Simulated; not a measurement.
# SrZrO₃ seen along its three axes

SrZrO₃, tetragonal, space group I4/mcm (No. 140); a = 5.736 Å and c = 8.325 Å. This is the relaxed structure, by PBEsol.

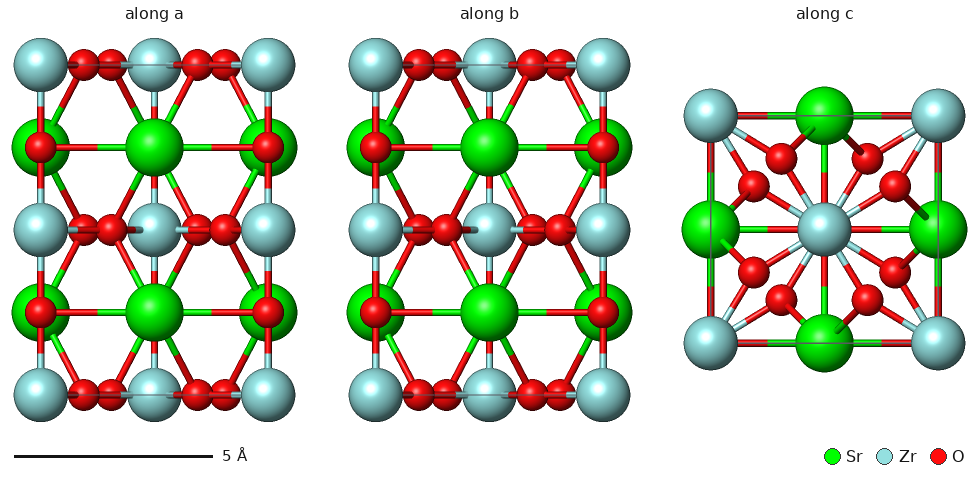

Down c the outline of the cell is a square, 5.74 Å on a side. The other two views show the cell's height c = 8.32 Å.

Atoms that lie behind one another merge in such a view: the 45 balls drawn show at 27 places down a, 27 places down b and 17 places down c.

The structure is taken as given: this run doesn't tell whether it is the form that the compound takes at room conditions.

Cost of the run (cell relaxation, PBEsol, SrZrO3, 10 atoms, k-mesh 6×6×6, cutoff 600 eV): 30 s of wall time on 4 threads of Arm Neoverse V1, shared host.
